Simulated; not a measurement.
# The crystal structure of RbPbCl₃

RbPbCl₃ in the orthorhombic space group Cmcm, a = 4.154 Å, b = 13.308 Å and c = 10.511 Å. This is the relaxed structure, by LDA.

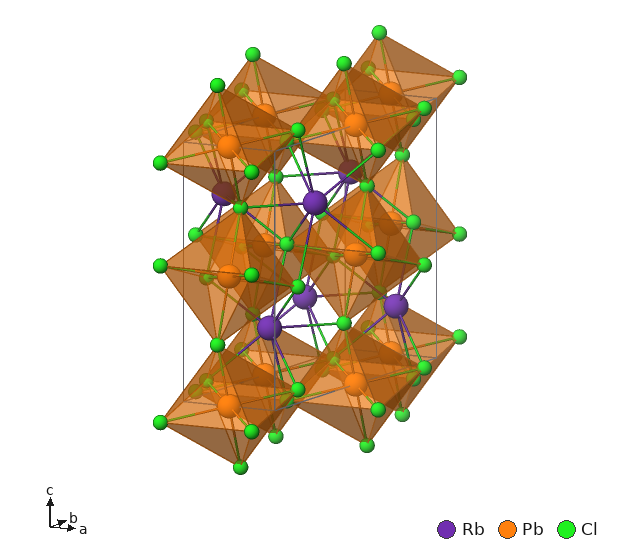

The Pb atoms sit inside the shaded polyhedra. Thin lines mark the conventional cell. Atoms beyond the cell are drawn where they complete the neighbours of those inside.

Each Rb has eight Cl neighbours, six at 3.16–3.27 Å and two at 3.48 Å. Around each Pb lie six Cl, at the corners of an octahedron, 2.79–2.86 Å away. The PbCl₆ octahedra share edges and corners with one another. The bonds link all atoms into one three-dimensional net.

The conventional cell holds 4 formula units in 581.0 Å³, which makes a density of 4.56 g/cm³. Whether RbPbCl₃ takes this structure at room conditions isn't tested here.

Cost of the run (cell relaxation, LDA, RbPbCl3, 10 atoms, k-mesh 7×3×4, cutoff 420 eV): 3.7 min of wall time on 1 thread of Intel Xeon Platinum 8488C (Sapphire Rapids), shared host.
